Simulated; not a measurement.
# NaGeH (singlet): wave-function methods side by side at distance Ge1–Na2 = 4.526 Å, 6-31G

Aim: climb from Hartree-Fock through coupled cluster and multireference methods for NaGeH (singlet) at one geometry and basis, and see what each rung misses.

Method: 6-31G, core rule «outside noble gas», up to 19 orbitals frozen; program: unnamed code, Gaussian basis.

The runs, in order: UHF; CCSD(T) on RHF; CCSD(T) on UHF; BCCD(T) on RHF; CISD; CCSDT(Q) on RHF; CCSDT(Q) on UHF; CCSDTQ on RHF; CASSCF and MRCISD+Q, 2 electrons in 2 orbitals; CASSCF and NEVPT2, 2 electrons in 2 orbitals; Full CI.

38 further runs of the same task are left out: 23 for a known fault of the program, 14 that didn't finish, 1 set aside as unsound or not needed. Runs told in other sessions of the task aren't counted.

## Step 1: The system

The geometry derives from a PBE0/def2-TZVP stationary point (not a proven minimum). One bond is set to the value named and the two fragments are kept rigid. No spin-orbit coupling is included. The filled d shell of Ge may be among the frozen orbitals whatever the setting's name suggests.

3 atoms, charge 0, spin multiplicity 1.

Atoms are counted from 1 here; the program's logs count them from 0.

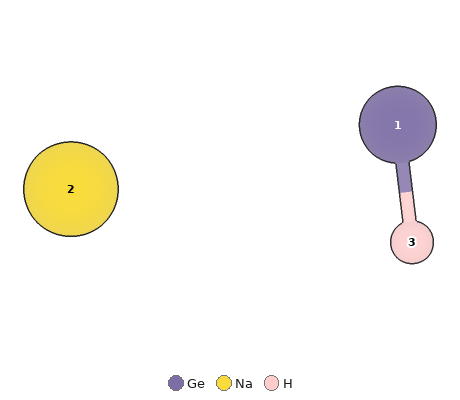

The geometry (germanium purple, sodium yellow, hydrogen pink); atoms are numbered from 1 in the order of the file.

Coordinates:

```xyz
3
charge 0, multiplicity 1
Ge    0.0000   -0.5576    1.5399
Na    0.0000   -0.4911   -2.9856
H     0.0000    1.0487    1.4458
```

In the tables R marks a restricted determinant and U an unrestricted one; 'pair' is the active space of 2 electrons in 2 orbitals; energies count from the table's Hartree-Fock row.

## Step 2: UHF

in.yaml reads:

```yaml
crystal:
  periodic: [false, false, false]
  atoms:
    - {symbol: Ge, position_ang: [0.000000, -0.557605, 1.539880]}
    - {symbol: Na, position_ang: [0.000000, -0.491057, -2.985630]}
    - {symbol: H, position_ang: [0.000000, 1.048662, 1.445750]}
basis:
  gaussian: {orbitals: 6-31G}
magnetization: {spin_polarized: true, initial_magnetization: 0}
hamiltonian: {xc: hf}
output: {orbitals: {seedname: orbitals}}
```

The run is started by

```sh
$ dft run in.yaml --threads 1 --pin off --events-out ev --progress --plain --max-ram 2393MiB
```

Standard output:

```text
Functional definition: HF
  name "HF"
  cite "Fock, Z. Phys. 61, 126 (1930) doi:10.1007/BF01340294"
  parent pbe
  exchange = exact_x
  correlation = 0
417 factors; integrals over basis functions are off by at most 3.8e-4 eV
mean field evaluation 1: about -60881.4958 eV, gradient 2.9e0 eV
mean field evaluation 2: about -60881.4961 eV, gradient 2.9e0 eV
mean field evaluation 4: about -60881.6275 eV, gradient 3.8e-1 eV
mean field evaluation 8: about -60881.6293 eV, gradient 7.7e-6 eV
mean field evaluation 16: about -60882.5963 eV, gradient 4.0e-3 eV
mean field evaluation 32: about -60882.5957 eV, gradient 3.1e-2 eV
mean field evaluation 64: about -60882.5758 eV, gradient 3.9e-1 eV
mean field evaluation 96: about -60876.4018 eV, gradient 6.9e0 eV
mean field evaluation 128: about -60882.5901 eV, gradient 6.5e-3 eV
mean field evaluation 160: about -60880.8630 eV, gradient 3.1e0 eV
mean field evaluation 192: about -60881.6293 eV, gradient 1.1e-2 eV
mean field -60882.59487094 eV, -2237.3940938019 hartree, gradient 3.4e-6 eV, S^2 0.936379; 7 other end points of the search recorded, 0 dependent functions left out
reference -60882.59487094 eV, -2237.3940938019 hartree; 22, 22 occupied and 22, 22 virtual orbitals, 417 factors
Total energy: -60882.59487094 eV, -2237.3940938019 hartree
```

Run time: 2 s. Hardware: 1 thread of INTEL XEON PLATINUM 8581C at 2.10GHz, shared host.

From the report: ⟨S²⟩ of the determinant 0.936 (pure singlet: 0.00). The determinant of HF (⟨S²⟩ 0.94) is far from a pure spin state, so its energy mixes those of several spin states; that is harmless only where they are near-degenerate.

The unrestricted solution breaks the spin symmetry, so the restricted determinant is unstable here.

## Step 3: CCSD(T) on RHF

Changes to in.yaml since step 2:

```diff
@@ -8,4 +8,3 @@
   gaussian: {orbitals: 6-31G}
-magnetization: {spin_polarized: true, initial_magnetization: 0}
-hamiltonian: {xc: hf}
-output: {orbitals: {seedname: orbitals}}
+magnetization: {spin_polarized: false}
+correlation: {method: ccsd_t, electrons: outside_noble_gas}
```

Launched as before.

Standard output, cut to the lines that bear on the results:

```text
Functional definition: HF
  name "HF"
  cite "Fock, Z. Phys. 61, 126 (1930) doi:10.1007/BF01340294"
  parent pbe
[...]
417 factors; integrals over basis functions are off by at most 3.8e-4 eV
[...]
mean field -60881.62931745 eV, -2237.3586103658 hartree, gradient 1.1e-6 eV, S^2 0.000000; 9 other end points of the search recorded, 0 dependent functions left out; unrestricted orbitals would lower it
determinant -60881.62931745 eV, -2237.3586103658 hartree, with singles and doubles -60883.94452589 eV, -2237.4436927066 hartree
determinant -60880.02702261 eV, -2237.2997271166 hartree, with singles and doubles -60881.88658445 eV, -2237.3680647535 hartree
determinant -60881.62931745 eV, -2237.3586103658 hartree, with singles and doubles -60883.95500016 eV, -2237.4440776291 hartree
19 core orbitals not correlated: weight in the atoms' cores, before any rotation towards them, 0.999 or more for the frozen orbitals, at most 0.000 for the correlated occupied ones
reference -60881.62931745 eV, -2237.3586103658 hartree; 3, 3 occupied and 22, 22 virtual orbitals, 417 factors
second order -1.47645375 eV of doubles, -0.00000000 eV of singles
cycle   1  -2.32562749 eV  change    5.5e-5 eV  update   3.5e-3
[...]
cycle  10  -2.32392731 eV  change    2.7e-6 eV  update   4.1e-6
perturbative correction -0.06773107 eV, -0.0024890709 hartree
Total energy: -60884.02097583 eV, -2237.4465021900 hartree
```

It took 2.8 s on 1 thread of INTEL XEON PLATINUM 8581C at 2.10GHz, shared host.

From the report: correlation -2.3917 eV; T1 0.078; largest double amplitude 0.42.

## Step 4: CCSD(T) on UHF

Changes to in.yaml since step 3:

```diff
@@ -8,3 +8,3 @@
   gaussian: {orbitals: 6-31G}
-magnetization: {spin_polarized: false}
+magnetization: {spin_polarized: true, initial_magnetization: 0}
 correlation: {method: ccsd_t, electrons: outside_noble_gas}
```

The command is unchanged.

Standard output, cut to the lines that bear on the results:

```text
Functional definition: HF
  name "HF"
  cite "Fock, Z. Phys. 61, 126 (1930) doi:10.1007/BF01340294"
  parent pbe
[...]
417 factors; integrals over basis functions are off by at most 3.8e-4 eV
[...]
mean field -60882.59487094 eV, -2237.3940938019 hartree, gradient 1.5e-9 eV, S^2 0.936379; 22 other end points of the search recorded, 0 dependent functions left out
determinant -60882.59487094 eV, -2237.3940938019 hartree, with singles and doubles -60883.90205483 eV, -2237.4421319241 hartree
determinant -60882.59006467 eV, -2237.3939171748 hartree, with singles and doubles -60883.88493262 eV, -2237.4415026945 hartree
determinant -60880.90494915 eV, -2237.3319903218 hartree, with singles and doubles -60882.95443867 eV, -2237.4073076722 hartree
determinant -60880.58630598 eV, -2237.3202804011 hartree, with singles and doubles -60881.86304349 eV, -2237.3671996393 hartree
[...]
determinant -60880.02702262 eV, -2237.2997271167 hartree, with singles and doubles -60881.89316155 eV, -2237.3683064575 hartree
determinant -60882.59487094 eV, -2237.3940938019 hartree, with singles and doubles -60883.95251340 eV, -2237.4439862421 hartree
determinant -60882.59006467 eV, -2237.3939171748 hartree, with singles and doubles -60883.90042917 eV, -2237.4420721822 hartree
determinant -60881.62931745 eV, -2237.3586103658 hartree, with singles and doubles -60883.95877497 eV, -2237.4442163506 hartree
19 core orbitals not correlated: weight in the atoms' cores, before any rotation towards them, 0.999 or more for the frozen orbitals, at most 0.000 for the correlated occupied ones
reference -60882.59487094 eV, -2237.3940938019 hartree; 3, 3 occupied and 22, 22 virtual orbitals, 417 factors
second order -0.89280404 eV of doubles, -0.00000000 eV of singles
cycle   1  -1.35764116 eV  change    1.3e-6 eV  update   4.8e-6
perturbative correction -0.03492390 eV, -0.0012834295 hartree
Total energy: -60883.98743599 eV, -2237.4452696236 hartree
```

Wall time 9.5 s (1 thread of INTEL XEON PLATINUM 8581C at 2.10GHz, shared host).

From the report: ⟨S²⟩ of the determinant 0.936 (pure singlet: 0.00); correlation -1.3926 eV; T1 0.064; largest double amplitude 0.25. The determinant of CCSD(T) (⟨S²⟩ 0.94) is far from a pure spin state, so its energy mixes those of several spin states; high orders of coupled cluster remove much of that, low ones don't.

## Step 5: BCCD(T) on RHF

Changes to in.yaml since step 4:

```diff
@@ -8,3 +8,3 @@
   gaussian: {orbitals: 6-31G}
-magnetization: {spin_polarized: true, initial_magnetization: 0}
-correlation: {method: ccsd_t, electrons: outside_noble_gas}
+magnetization: {spin_polarized: false}
+correlation: {method: bccd_t, electrons: outside_noble_gas}
```

Same command.

Standard output, cut to the lines that bear on the results:

```text
Functional definition: HF
  name "HF"
  cite "Fock, Z. Phys. 61, 126 (1930) doi:10.1007/BF01340294"
  parent pbe
[...]
417 factors; integrals over basis functions are off by at most 3.8e-4 eV
[...]
mean field -60881.62931745 eV, -2237.3586103658 hartree, gradient 1.1e-6 eV, S^2 0.000000; 9 other end points of the search recorded, 0 dependent functions left out; unrestricted orbitals would lower it
determinant -60881.62931745 eV, -2237.3586103658 hartree, with singles and doubles -60883.94452589 eV, -2237.4436927066 hartree
determinant -60880.02702261 eV, -2237.2997271166 hartree, with singles and doubles -60881.88658445 eV, -2237.3680647535 hartree
determinant -60881.62931745 eV, -2237.3586103658 hartree, with singles and doubles -60883.95500016 eV, -2237.4440776291 hartree
19 core orbitals not correlated: weight in the atoms' cores, before any rotation towards them, 0.999 or more for the frozen orbitals, at most 0.000 for the correlated occupied ones
reference -60881.62931745 eV, -2237.3586103658 hartree; 3, 3 occupied and 22, 22 virtual orbitals, 417 factors
second order -1.47645375 eV of doubles, -0.00000000 eV of singles
cycle   1  -2.36146909 eV  change   -3.6e-2 eV  update   9.7e-2
[...]
cycle  11  -2.32343630 eV  change   -7.7e-7 eV  update   6.7e-6
perturbative correction -0.05914520 eV, -0.0021735461 hartree
Total energy: -60884.01189896 eV, -2237.4461686212 hartree
```

It took 2.1 s on 1 thread of INTEL XEON PLATINUM 8581C at 2.10GHz, shared host.

From the report: correlation -2.3826 eV; largest double amplitude 0.44.

## Step 6: CISD

Changes to in.yaml since step 5:

```diff
@@ -8,3 +8,2 @@
   gaussian: {orbitals: 6-31G}
-magnetization: {spin_polarized: false}
-correlation: {method: bccd_t, electrons: outside_noble_gas}
+correlation: {active_space: {ras: {orbitals: [3, 0, 22], electrons: 6, max_holes: 2, max_particles: 2}, fixed_orbitals: true}}
```

Launched as before.

Standard output, cut to the lines that bear on the results:

```text
Functional definition: HF
  name "HF"
  cite "Fock, Z. Phys. 61, 126 (1930) doi:10.1007/BF01340294"
  parent pbe
[...]
417 factors; integrals over basis functions are off by at most 3.8e-4 eV
[...]
mean field -60881.62931745 eV, -2237.3586103658 hartree, gradient 1.1e-6 eV, S^2 0.000000; 9 other end points of the search recorded, 0 dependent functions left out
reference -60881.62931745 eV, -2237.3586103658 hartree; 22, 22 occupied and 22, 22 virtual orbitals, 417 factors
state -60883.70224326 eV, -2237.4347889844 hartree
Total energy: -60883.70224326 eV, -2237.4347889844 hartree
```

Run time: 1.5 s. Hardware: 1 thread of INTEL XEON PLATINUM 8581C at 2.10GHz, shared host.

From the report: 3,535 determinants.

## Step 7: CCSDT(Q) on RHF

Changes to in.yaml since step 6:

```diff
@@ -8,2 +8,3 @@
   gaussian: {orbitals: 6-31G}
-correlation: {active_space: {ras: {orbitals: [3, 0, 22], electrons: 6, max_holes: 2, max_particles: 2}, fixed_orbitals: true}}
+magnetization: {spin_polarized: false}
+correlation: {method: ccsdt_q, electrons: outside_noble_gas}
```

The command is unchanged.

Standard output, cut to the lines that bear on the results:

```text
Functional definition: HF
  name "HF"
  cite "Fock, Z. Phys. 61, 126 (1930) doi:10.1007/BF01340294"
  parent pbe
[...]
718 factors; integrals over basis functions are off by at most 1.9e-7 eV
[...]
mean field -60881.62941821 eV, -2237.3586140686 hartree, gradient 1.6e-6 eV, S^2 0.000000; 9 other end points of the search recorded, 0 dependent functions left out; unrestricted orbitals would lower it
determinant -60881.62941821 eV, -2237.3586140686 hartree, with singles and doubles -60883.94465006 eV, -2237.4436972698 hartree
determinant -60880.02712081 eV, -2237.2997307254 hartree, with singles and doubles -60881.88668331 eV, -2237.3680683868 hartree
determinant -60881.62941821 eV, -2237.3586140686 hartree, with singles and doubles -60883.95512831 eV, -2237.4440823384 hartree
19 core orbitals not correlated: weight in the atoms' cores, before any rotation towards them, 0.999 or more for the frozen orbitals, at most 0.000 for the correlated occupied ones
reference -60881.62941821 eV, -2237.3586140686 hartree; 3, 3 occupied and 22, 22 virtual orbitals, 718 factors
second order -1.47651362 eV of doubles, -0.00000000 eV of singles
cycle   1  -1.85534224 eV  change   -3.8e-1 eV  update   1.4e-1
[...]
cycle  20  -2.38703248 eV  change   -3.0e-7 eV  update   4.8e-7
perturbative correction -0.00736368 eV, -0.0002706101 hartree
Total energy: -60884.02381437 eV, -2237.4466065045 hartree
```

Wall time 3.2 s (1 thread of INTEL XEON PLATINUM 8581C at 2.10GHz, shared host).

From the report: correlation -2.3944 eV; T1 0.082; largest double amplitude 0.44.

(Part 1 of 2 ends here.)

Hardware for the timed runs behind this: one thread of Intel Xeon Platinum 8581C. The machines were shared with other jobs. The program was a development build.
